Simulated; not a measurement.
# Sr₂MnO₄: crystal structure

Sr₂MnO₄ in the tetragonal space group I4/mmm, a = 3.731 Å and c = 12.201 Å. The picture shows the structure after relaxing cell and atoms with LDA.

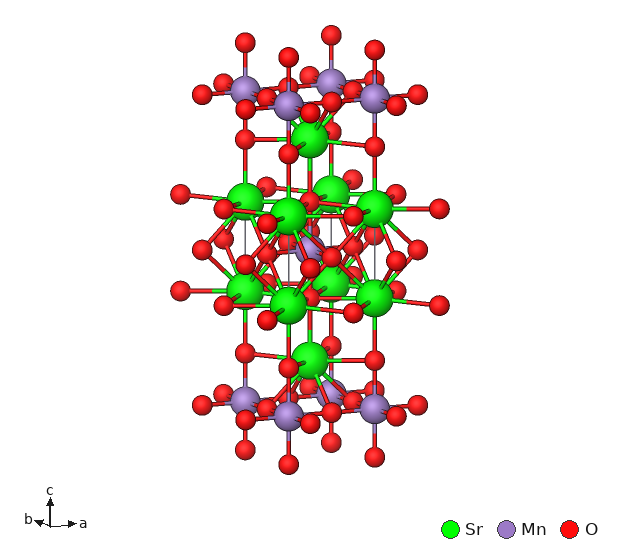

Atoms beyond the cell are drawn where they complete the neighbours of those inside.

## Exercises

1. How many O atoms surround each Sr, and how far away?
2. How many O atoms surround each Mn, and how are they arranged?

## Answers

1. Nine O, one at 2.45 Å and eight at 2.56–2.64 Å.
2. Six O, at the corners of an octahedron, 1.87–1.90 Å away.

The run (cell relaxation, LDA, spin-polarised, Sr2MnO4, 7 atoms, k-mesh 10×10×10, cutoff 1306.1 eV) took 3.3 min on 8 threads of Arm Neoverse V2, shared host.
